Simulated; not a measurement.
# V_Li in LiF: formation energy and charge states

A Li vacancy (V_Li) in LiF (Fm3̄m), in a supercell of 54 atoms. The energies are HSE06 results of an electronic-structure code. Zero on the horizontal axis is the valence edge.

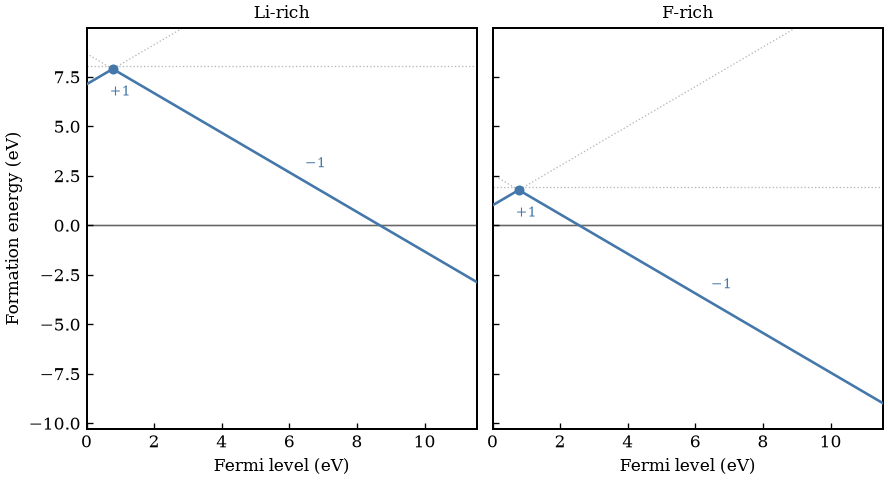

As the Fermi level rises through the gap, the lowest state goes +1 → −1. The transition level is ε(+1/−1) = 0.78 eV above the valence edge. 0 is never the lowest state: the defect goes from +1 straight to −1, which is called negative-U behaviour. Going from Li-rich to F-rich conditions lowers all formation energies by 6.12 eV and leaves the transition levels where they are. Dotted lines continue the other charge states. Under Li-rich and F-rich conditions the energy falls below zero for some positions of the Fermi level, where the crystal would take up the defect by itself. Each limit is set by that element alone; where another compound of these elements is stable, the true range is narrower. Charge states from +1 to −1 were run. The corrections for finite cell size reach 0.44 eV. The gap is 11.55 eV in HSE06; for gaps this wide it too falls short as a rule.

Values given without a source come from calculations.

Wall times in the study that this comes from, which may hold more runs than are used here, all on 8 threads of Arm Neoverse V1, shared host:

| run | level | formula | atoms | charge | k-mesh | cutoff | runs | wall time |
| --- | --- | --- | --- | --- | --- | --- | --- | --- |
| relaxation of atoms, from a saved state | HSE06 | Li26F27 | 53 | -1 | 1×1×1 | 420 eV | 1 | 23 s |
| relaxation of atoms, from a saved state | HSE06, spin-polarised | Li26F27 | 53 | 0 | 1×1×1 | 420 eV | 1 | 6.8 min |
| relaxation of atoms, from a saved state | HSE06 | Li26F27 | 53 | +1 | 1×1×1 | 420 eV | 1 | 1.9 min |
| relaxation of atoms, from a saved state | HSE06, spin-polarised | Li26F27 | 53 | +1 | 1×1×1 | 420 eV | 1 | 18 min |
| SCF, from a saved state | HSE06 | Li26F27 | 53 | -1 | 1×1×1 | 420 eV | 2 | 13 to 32 s each |
| SCF and fields at the nuclei, from a saved state | HSE06, spin-polarised | Li26F27 | 53 | 0 | 1×1×1 | 420 eV | 1 | 4.3 min |
| SCF, from a saved state | HSE06 | Li26F27 | 53 | +1 | 1×1×1 | 420 eV | 2 | 1.9 to 5.9 min each |
| SCF and fields at the nuclei, from a saved state | HSE06, spin-polarised | Li26F27 | 53 | +1 | 1×1×1 | 420 eV | 1 | 40 s |
| SCF and bands | HSE06 | LiF | 2 | 0 | 3×3×3 | 420 eV | 2 | 6.1 to 93 s each |
| SCF, from a saved state | HSE06, spin-polarised | Li26F27 | 53 | 0 | 1×1×1 | 420 eV | 1 | 14 min |
| SCF, from a saved state | HSE06, spin-polarised | Li26F27 | 53 | +1 | 1×1×1 | 420 eV | 1 | 95 s |
| place-levels (post-processing) | HSE06 | Li26F27 | 53 | 0 | – | – | 1 | 0.22 s |

Each time is that of one step. Some steps read the files of earlier runs, which need not all be listed here.
